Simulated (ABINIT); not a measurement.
# A GW chain in ABINIT: BaO (Fm-3m), part 2 of 2

Aim: the G0W0 gap of BaO (Fm-3m) on LDA, step by step.

ABINIT 10.8.3; LDA and many-body steps on it, plane waves. Known limits of the many-body steps: not at the basis limit; no spin-orbit coupling; coarse k mesh.

So far. Step 2 (Ground state): The gap is direct, at (0.500, 0.500, 0.000). Step 3 (Bands along the symmetry lines): The gap is 1.801 eV, as in the run before at this level.

The database entry behind the starting cell differs from later determinations by our own check (about 0.7 % short), so it need not match the best structure at ambient conditions.

### 4. Empty states on the mesh, 4×4×4 mesh, 35 bands

Level of this step: DFT, LDA, plane waves, norm-conserving pseudopotentials (ABINIT).

The sums over transitions need many empty states on a uniform mesh; this step solves for them.

run.abi reads:

```
acell 3*1.0 Angstrom
rprim 
  -0.000000000000 2.750000000000 2.750000000000
  2.750000000000 -0.000000000000 2.750000000000
  2.750000000000 2.750000000000 -0.000000000000
ntypat 2
znucl 56 8
natom 2
typat 1 2
xred 
  0.000000000000 0.000000000000 0.000000000000
  0.500000000000 0.500000000000 0.500000000000
pp_dirpath "pseudos"
pseudos "Ba.upf, O.upf"
ecut 36
ngkpt 4 4 4
nshiftk 1
shiftk 0 0 0
kptopt 1
chksymbreak 0
iscf -2
irdden 1
istwfk *1
nband 35
nbdbuf 4
tolwfr 1e-09
nstep 60
prtvol 0
indata_prefix "in"
outdata_prefix "out"
tmpdata_prefix "tmp"
```

Launch:

```console
$ OMP_NUM_THREADS=1 mpirun -n 4 abinit run.abi > log
```

Numbers of over 12 decimals in the logs are rounded to 6 here.

The log of the run:

```text
.Version 10.8.3 of ABINIT. v10.8.2 released Aug 2026.

 Symmetries : space group Fm -3 m (#225); Bravais cF (face-center cubic)
[... echo of the input left out ...]
== DATASET  1 ==================================================================
-   mpi_nproc: 4, omp_nthreads: 1 (-1 if OMP is not activated)

--- !DatasetInfo
iteration_state: {dtset: 1, }
dimensions: {natom: 2, nkpt: 8, mband: 35, nsppol: 1, nspinor: 1, nspden: 1, mpw: 2914, }
cutoff_energies: {ecut:  36.0, pawecutdg:  -1.0, }
electrons: {nelect:   1.60000000E+01, charge:   0.00000000E+00, occopt:   1.00000000E+00, tsmear:   1.00000000E-02, }

 Real(R)+Recip(G) space primitive vectors, cartesian coordinates (Bohr,Bohr^-1):
 R(1)=  0.0000000  5.1967468  5.1967468  G(1)= -0.0962140  0.0962140  0.0962140
 R(2)=  5.1967468  0.0000000  5.1967468  G(2)=  0.0962140 -0.0962140  0.0962140
 R(3)=  5.1967468  5.1967468  0.0000000  G(3)=  0.0962140  0.0962140 -0.0962140
 Unit cell volume ucvol=  2.8068854E+02 bohr^3
 Angles (23,13,12)=  6.00000000E+01  6.00000000E+01  6.00000000E+01 degrees

 getcut: wavevector=  0.0000  0.0000  0.0000  ngfft=  40  40  40
         ecut(hartree)=     36.000   => boxcut(ratio)=   2.01510

--- Pseudopotential description ------------------------------------------------
- Ba Generated using ONCVPSP code by D. R. Hamann
- 56.00000  10.00000  180309                  znucl, zion, pspdat
12 -1012 2 -1 1912                            pspcod,pspxc,lmax,lloc,mmax
     nproj     2     2     2
  pspatm : epsatm=   25.95172157
         --- l  ekb(1:nproj) -->
             0    6.668455    0.685657
             1    5.046948    0.410312
             2    2.551809    0.419281
 pspatm: atomic psp has been read  and splines computed

- O Generated using ONCVPSP code by D. R. Hamann
-  8.00000   6.00000  201201                  znucl, zion, pspdat
12 -1012 2 -1 926                             pspcod,pspxc,lmax,lloc,mmax
     nproj     2     2     1
  pspatm : epsatm=    6.27558587
         --- l  ekb(1:nproj) -->
[...]
2   -1.033686
 pspatm: atomic psp has been read  and splines computed

--------------------------------------------------------------------------------

================================================================================
 prteigrs : about to open file out_EIG
 Non-SCF case, kpt    1 (  0.00000  0.00000  0.00000), residuals and eigenvalues=
  4.59E-10  6.22E-10  5.82E-11  2.48E-10  7.29E-10  1.84E-10  4.59E-10  6.56E-10
  2.41E-10  6.74E-11  1.49E-10  9.74E-10  1.11E-10  5.31E-10  5.79E-10  1.43E-10
  3.42E-10  4.71E-10  1.61E-10  5.49E-10  8.82E-10  2.05E-10  5.64E-10  8.12E-10
[...]
-7.4914E-01 -3.4096E-01 -1.7546E-01 -1.7546E-01 -1.7546E-01  1.8349E-01
  1.8349E-01  1.8349E-01  3.2599E-01  3.7068E-01  3.7068E-01  3.7068E-01
  4.5780E-01  4.5780E-01  5.3982E-01  8.6013E-01  8.6013E-01  8.6013E-01
  1.0839E+00  1.0839E+00  1.0839E+00  1.1217E+00  1.1217E+00  1.1217E+00
  1.1939E+00  1.1939E+00  1.1939E+00  1.2069E+00  1.2271E+00  1.2271E+00
  1.4989E+00  1.5158E+00  1.5158E+00  1.5518E+00  1.5518E+00
 prteigrs : prtvol=0 or 1, do not print more k-points.

--- !ResultsGS
iteration_state: {dtset: 1, }
comment   : Summary of ground state results
lattice_vectors:
- [ -0.0000000,   5.1967468,   5.1967468, ]
- [  5.1967468,  -0.0000000,   5.1967468, ]
- [  5.1967468,   5.1967468,  -0.0000000, ]
lattice_lengths: [   7.34931,    7.34931,    7.34931, ]
lattice_angles: [ 60.000,  60.000,  60.000, ] # degrees, (23, 13, 12)
lattice_volume:   2.8068854E+02
convergence: {deltae:  0.000E+00, res2:  0.000E+00, residm:  9.999E-10, diffor:  0.000E+00, }
etotal    :  -4.47870849E+01
entropy   :   0.00000000E+00
fermie    :   2.00147958E-01
cartesian_stress_tensor: null
pressure_GPa: null
xred      :
- [  0.0000E+00,   0.0000E+00,   0.0000E+00, Ba]
- [  5.0000E-01,   5.0000E-01,   5.0000E-01,  O]
cartesian_forces: null
force_length_stats: {min: null, max: null, mean: null, }

 Integrated electronic density in atomic spheres:
 ------------------------------------------------
 Atom  Sphere_radius  Integrated_density
[...]
================================================================================

 ----iterations are completed or convergence reached----

 Mean square residual over all n,k,spin=   37.408E-11; max=  99.992E-11
 reduced coordinates (array xred) for    2 atoms
[...]
0.500000000000      0.500000000000      0.500000000000

 cartesian coordinates (angstrom) at end:
    1      0.000000     0.000000     0.000000
    2      2.750000     2.750000     2.750000
 length scales=  1.889726125908  1.889726125908  1.889726125908 bohr
              =  1.000000000000  1.000000000000  1.000000000000 angstroms
 prteigrs : about to open file out_EIG
 Eigenvalues (hartree) for nkpt=   8  k points:
 kpt#   1, nband= 35, wtk=  0.01563, kpt=  0.0000  0.0000  0.0000 (reduced coord)
[...]
0.86013    0.86013    1.08390    1.08390    1.08390    1.12175    1.12175    1.12175
   1.19395    1.19395    1.19395    1.20686    1.22713    1.22713    1.49887    1.51580
   1.51580    1.55180    1.55180
 prteigrs : prtvol=0 or 1, do not print more k-points.

== END DATASET(S) ==============================================================
================================================================================

 -outvars: echo values of variables after computation  --------
            nband          35
             nkpt           8
          spgroup         225
 [... the other variables as echoed above ...]

 Calculation completed.
```

It took 4.7 s on 4 MPI ranks of Arm Neoverse V2, shared host; peak memory 0.26 GiB; 18 s of CPU time.

Numbers from this step:

| Property | Result |
| --- | --- |
| gap | 1.801 eV |
| k of the valence top | 0.5, 0.5, 0 |
| k of the conduction bottom | 0.5, 0.5, 0 |
| least direct gap | 1.801 eV |
| k points computed | 8 |
| lowest point of the top converged band, above the valence top | 29.20 eV |

On this mesh the gap is 1.801 eV.

### 5. Screening, 4×4×4 mesh, 31 bands, screening to 87.1 eV

The RPA dielectric matrix is built and inverted for each q.

This step: RPA screening on LDA, plane waves, norm-conserving pseudopotentials.

Changes to run.abi since step 4:

```diff
@@ -20,10 +20,11 @@
 chksymbreak 0
-iscf -2
-irdden 1
 istwfk *1
-nband 35
-nbdbuf 4
-tolwfr 1e-09
-nstep 60
-prtvol 0
+occopt 1
+irdwfk 1
+optdriver 3
+nband 31
+ecuteps 3.2
+inclvkb 2
+awtr 1
+symchi 1
 indata_prefix "in"
```

The log of the run:

```text
.Version 10.8.3 of ABINIT. v10.8.2 released Aug 2026.

 Symmetries : space group Fm -3 m (#225); Bravais cF (face-center cubic)
[... echo of the input left out ...]
== DATASET  1 ==================================================================
-   mpi_nproc: 4, omp_nthreads: 1 (-1 if OMP is not activated)

--- !DatasetInfo
iteration_state: {dtset: 1, }
dimensions: {natom: 2, nkpt: 8, mband: 31, nsppol: 1, nspinor: 1, nspden: 1, mpw: 2914, }
cutoff_energies: {ecut:  36.0, pawecutdg:  -1.0, }
electrons: {nelect:   1.60000000E+01, charge:   0.00000000E+00, occopt:   1.00000000E+00, tsmear:   1.00000000E-02, }

 SCREENING: Calculation of the susceptibility and dielectric matrices

 Based on a program developped by R.W. Godby, V. Olevano, G. Onida, and L. Reining.
 Incorporated in ABINIT by V. Olevano, G.-M. Rignanese, and M. Torrent.
.Using double precision arithmetic ; gwpc =  8

[... cell and pseudopotentials left out ...]
--------------------------------------------------------------------------------

 ==== K-mesh for the wavefunctions ====
 Number of points in the irreducible wedge :     8
[... list of points left out ...]
 Together with 48 symmetry operations and time-reversal symmetry
 yields    64 points in the full Brillouin Zone.

 ==== Q-mesh for the screening function ====
 Number of points in the irreducible wedge :     8
[... list of points left out ...]
 Together with 48 symmetry operations and time-reversal symmetry
 yields    64 points in the full Brillouin Zone.

 setmesh: FFT mesh size selected  =    25x   25x   25
          total number of points  =        15625

 vcoul_init : cutoff-mode = AUXILIARY_FUNCTION
 q-points for optical limit:   1
     1)      0.000010    0.000020    0.000030

- screening: taking advantage of time-reversal symmetry
- Maximum band index for partially occupied states nbvw = 8
- Remaining bands to be divided among processors   nbcw = 23
- Number of bands treated by each node ~5

 Number of electrons calculated from density =   16.0000; Expected =   16.0000
 average of density, n =  0.057003
 r_s =    1.6119
 omega_plasma =   23.0305 [eV]

 calculating chi0 at frequencies [eV] :
  1    0.000000E+00    0.000000E+00
  2    0.000000E+00    2.303049E+01

--------------------------------------------------------------------------------
  q-point number  1        q = ( 0.000000, 0.000000, 0.000000) [r.l.u.]
--------------------------------------------------------------------------------
[... chi0 elements left out ...]
 For q-point:  0.000010 0.000020 0.000030
  dielectric constant =   4.3593
  dielectric constant without local fields =   4.8009

  Average fulfillment of the sum rule on Im[epsilon] for q-point    1 :     44.57  [%]
[... wings left out ...]
  q-point number  2        q = ( 0.250000, 0.000000, 0.000000) [r.l.u.]
--------------------------------------------------------------------------------
[... chi0 elements left out ...]
  Average fulfillment of the sum rule on Im[epsilon] for q-point    2 :     72.03  [%]

 [... 6 further q-points ...]
```

It took 3.4 s on 4 MPI ranks; peak memory 0.44 GiB; 13 s of CPU time.

Numbers from this step:

```
ε∞ with local fields, on this mesh, along the program's q direction : 4.359
the same without local fields                                       : 4.801
plasma frequency                                                    : 23.03 eV
plane waves in the screening matrix                                 : 65
```

Local fields lower ε∞ by 9 %. On a Γ-centred mesh this coarse the value itself is usually too large, while a short band sum pulls it down.

### 6. Self-energy, 4×4×4 mesh, 31 bands, screening to 87.1 eV

The self-energy is evaluated for the states that the input lists, and the levels follow from it, in one-shot runs by the linearised quasiparticle equation.

This step: G0W0 on LDA, plane waves, norm-conserving pseudopotentials.

Changes to run.abi since step 5:

```diff
@@ -23,8 +23,17 @@
 irdwfk 1
-optdriver 3
+optdriver 4
 nband 31
+gwcalctyp 0
+ecutsigx 36
+symsigma 1
+nkptgw 2
+kptgw 
+  0.5000000000 0.5000000000 0.0000000000
+  0.0000000000 0.0000000000 0.0000000000
+bdgw 
+  6 10
+  6 12
 ecuteps 3.2
-inclvkb 2
-awtr 1
-symchi 1
+irdscr 1
+ppmodel 1
 indata_prefix "in"
```

The log of the run:

```text
.Version 10.8.3 of ABINIT. v10.8.2 released Aug 2026.

 Symmetries : space group Fm -3 m (#225); Bravais cF (face-center cubic)
[... echo of the input left out ...]
== DATASET  1 ==================================================================
-   mpi_nproc: 4, omp_nthreads: 1 (-1 if OMP is not activated)

--- !DatasetInfo
iteration_state: {dtset: 1, }
dimensions: {natom: 2, nkpt: 8, mband: 31, nsppol: 1, nspinor: 1, nspden: 1, mpw: 2914, }
cutoff_energies: {ecut:  36.0, pawecutdg:  -1.0, }
electrons: {nelect:   1.60000000E+01, charge:   0.00000000E+00, occopt:   1.00000000E+00, tsmear:   1.00000000E-02, }

 SIGMA: Calculation of the GW corrections

 Based on a program developped by R.W. Godby, V. Olevano, G. Onida, and L. Reining.
 Incorporated in ABINIT by V. Olevano, G.-M. Rignanese, and M. Torrent.
.Using double precision arithmetic ; gwpc =  8

[... cell and pseudopotentials left out ...]
--------------------------------------------------------------------------------

 ==== K-mesh for the wavefunctions ====
 Number of points in the irreducible wedge :     8
[... list of points left out ...]
 Together with 48 symmetry operations and time-reversal symmetry
 yields    64 points in the full Brillouin Zone.

 ==== Q-mesh for screening function ====
 Number of points in the irreducible wedge :     8
[... list of points left out ...]
 Together with 48 symmetry operations and time-reversal symmetry
 yields    64 points in the full Brillouin Zone.

 vcoul_init : cutoff-mode = AUXILIARY_FUNCTION
 q-points for optical limit:   1
     1)      0.000010    0.000020    0.000030
 setmesh: FFT mesh size selected  =    40x   40x   40
          total number of points  =        64000

 Number of electrons calculated from density =   16.0000; Expected =   16.0000
 average of density, n =  0.057003
 r_s =    1.6119
 omega_plasma =   23.0305 [eV]

 === KS Band Gaps ===
  >>>> For spin  1
   Minimum direct gap =   1.8012 [eV], located at k-point      :   0.5000  0.5000  0.0000
   Fundamental gap    =   1.8012 [eV], Top of valence bands at :   0.5000  0.5000  0.0000
                                       Bottom of conduction at :   0.5000  0.5000  0.0000
 SIGMA fundamental parameters:
 PLASMON POLE MODEL  1
 number of plane-waves for SigmaX                 2891
 number of plane-waves for SigmaC and W             65
 number of plane-waves for wavefunctions          2891
 number of bands                                    31
 number of independent spin polarizations            1
 number of spinorial components                      1
 number of k-points in IBZ                           8
 number of q-points in IBZ                           8
 number of symmetry operations                      48
 number of k-points in BZ                           64
 number of q-points in BZ                           64
 number of frequencies for dSigma/dE                 9
 frequency step for dSigma/dE [eV]                0.25
 number of omega for Sigma on real axis              0
 max omega for Sigma on real axis  [eV]           0.00
 zcut for avoiding poles [eV]                     0.10

 EPSILON^-1 parameters (SCR file):
 dimension of the eps^-1 matrix on file             65
 dimension of the eps^-1 matrix used                65
 number of plane-waves for wavefunctions          2891
 number of bands                                    31
 number of q-points in IBZ                           8
 number of frequencies                               2
 number of real frequencies                          1
 number of imag frequencies                          1

 matrix elements of self-energy operator (all in [eV])

 Perturbative Calculation

--- !SelfEnergy_ee
iteration_state: {dtset: 1, }
kpoint     : [   0.500,    0.500,    0.000, ]
spin       : 1
KS_gap     :    1.801
QP_gap     :    3.148
Delta_QP_KS:    1.347
data: !SigmaeeData |
     Band     E0 <VxcDFT>   SigX SigC(E0)      Z dSigC/dE  Sig(E)    E-E0       E
        6   5.226 -18.429 -23.463   4.746   0.774  -0.292 -18.652  -0.223   5.004
        7   5.226 -18.429 -23.463   4.746   0.774  -0.292 -18.652  -0.223   5.004
        8   5.446 -18.417 -23.293   4.594   0.779  -0.284 -18.637  -0.220   5.227
        9   7.248  -9.085  -4.483  -3.273   0.848  -0.179  -7.957   1.127   8.375
       10  11.511 -11.877  -6.696  -3.380   0.840  -0.190 -10.363   1.514  13.025

--- !SelfEnergy_ee
iteration_state: {dtset: 1, }
kpoint     : [   0.000,    0.000,    0.000, ]
spin       : 1
KS_gap     :    3.878
QP_gap     :    5.235
Delta_QP_KS:    1.357
data: !SigmaeeData |
     Band     E0 <VxcDFT>   SigX SigC(E0)      Z dSigC/dE  Sig(E)    E-E0       E
        6   4.993 -18.277 -23.455   4.855   0.771  -0.297 -18.527  -0.249   4.744
        7   4.993 -18.277 -23.455   4.855   0.771  -0.297 -18.527  -0.249   4.744
        8   4.993 -18.277 -23.455   4.855   0.771  -0.297 -18.527  -0.249   4.744
        9   8.871  -9.772  -5.063  -3.397   0.845  -0.184  -8.664   1.108   9.978
       10  10.087 -10.115  -4.929  -3.495   0.843  -0.187  -8.689   1.425  11.512
       11  10.087 -10.115  -4.929  -3.495   0.843  -0.187  -8.689   1.425  11.512
       12  10.087 -10.115  -4.929  -3.495   0.843  -0.187  -8.689   1.425  11.512

== END DATASET(S) ==============================================================
================================================================================

 -outvars: echo values of variables after computation  --------
           etotal      0.0000000000E+00
            nband          31
             nkpt           8
          spgroup         225
 [... the other variables as echoed above ...]

 Calculation completed.
```

Wall time 2.5 s (4 MPI ranks); peak memory 0.15 GiB; 9.7 s of CPU time.

Numbers from this step:

| Quantity | Value |
| --- | --- |
| G0W0 gap on the points computed | 3.148 eV |
| starting gap on the mesh | 1.801 eV |
| k of the valence top | 0.5, 0.5, 0 |
| k of the conduction bottom | 0.5, 0.5, 0 |
| Z at the valence top | 0.779 |
| Z at the conduction bottom | 0.848 |
| least direct G0W0 gap on the computed points | 3.148 eV |

The gap on the mesh goes from 1.80 eV to 3.15 eV, a correction of +1.35 eV.

Limits: finite bands, cutoff and mesh; no spin-orbit coupling; coarse k mesh. v1 is the top filled band, c1 the lowest empty one. The levels before and after the correction (eV, zero at the valence-band top of each column):

```
           conduction bottom  valence top
Kohn-Sham               1.80         0.00
     G0W0               3.15         0.00
```

```
                       level  energy (eV)
Kohn-Sham  (0.5 0.5 0) v3-v2       -0.220
Kohn-Sham     (0.5 0.5 0) v1        0.000
Kohn-Sham     (0.5 0.5 0) c1        1.801
Kohn-Sham     (0.5 0.5 0) c2        6.065
     G0W0  (0.5 0.5 0) v3-v2       -0.223
     G0W0     (0.5 0.5 0) v1        0.000
     G0W0     (0.5 0.5 0) c1        3.148
     G0W0     (0.5 0.5 0) c2        7.798
```

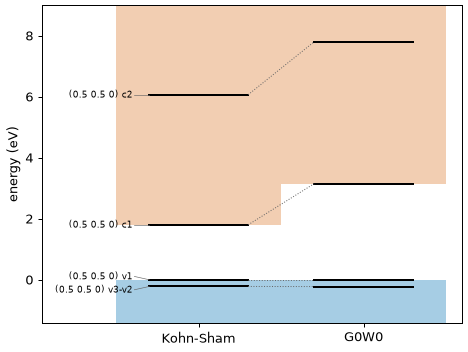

Levels before and after the correction. Shaded: valence and conduction bands.

### 7. Where the time went

Times are wall times on 4 MPI ranks of Arm Neoverse V2, shared host, good to a factor of about two.

```
                          step   time  share  memory (GiB)
                  ground state  6.2 s   26 %          0.29
bands along the symmetry lines  7.2 s   30 %          0.28
      empty states on the mesh  4.7 s   20 %          0.26
                     screening  3.4 s   14 %          0.44
                   self-energy  2.5 s   10 %          0.15
```

### 8. Summary of results

```
LDA gap              : 1.80 eV, direct
G0W0 gap on the mesh : 3.15 eV
GW settings          : 4×4×4 mesh, 31 bands, screening to 87.1 eV, Godby-Needs plasmon pole
known limits         : not at the basis limit; no spin-orbit coupling; coarse k mesh
```

In words: G0W0 moves the gap on the mesh from 1.80 eV to 3.15 eV (+1.35 eV), with Z of 0.78 and 0.85 at the edges. Local fields lower the RPA ε∞ on this mesh from 4.80 to 4.36; a Γ-centred mesh this coarse tends to raise both, most where the direct gap is narrow, while a short band sum lowers them. Only 2 of the mesh's irreducible points were corrected, so a valley elsewhere could overtake. Bands and cutoff are finite, so the gap is not at the basis limit. The miss can reach some tenths of an eV and take either sign; the mesh is an error of its own. In the G0W0 run levels were corrected at 2 k points alone, so a gap called «on the mesh» is the least over those, and an edge elsewhere would be missed. The 4×4×4 mesh is coarse for this cell, which bears on the long-range parts of exchange and screening. The many-body steps are scalar-relativistic: spin-orbit coupling is not in them.

[Paths, hosts, dates, memory and timing lines, banners, echoed tables and standing remarks are left out of the program output.]

[Logs are printed without paths, hosts, clocks, repeated set-up lines and the standing remarks that a program may print on its own settings, such as how far it seeks lower states.]

[Runs of the session that timed out or met a known fault of the program may be left out.]

[Hosts, paths, dates, database ids (printed as entryN), source tags and the programs' standing remarks are cut or masked in the printed files.]

[G0W0 gaps are taken among the corrected bands and points alone; a level outside them can change the order at an edge.]

[Where the unnamed code stands beside ABINIT at settings called matched, ABINIT's density can come from a denser mesh and the files from another edition; pairs whose starting gaps differed by over 0.03 eV were left out, so agreement reads better than it is.]
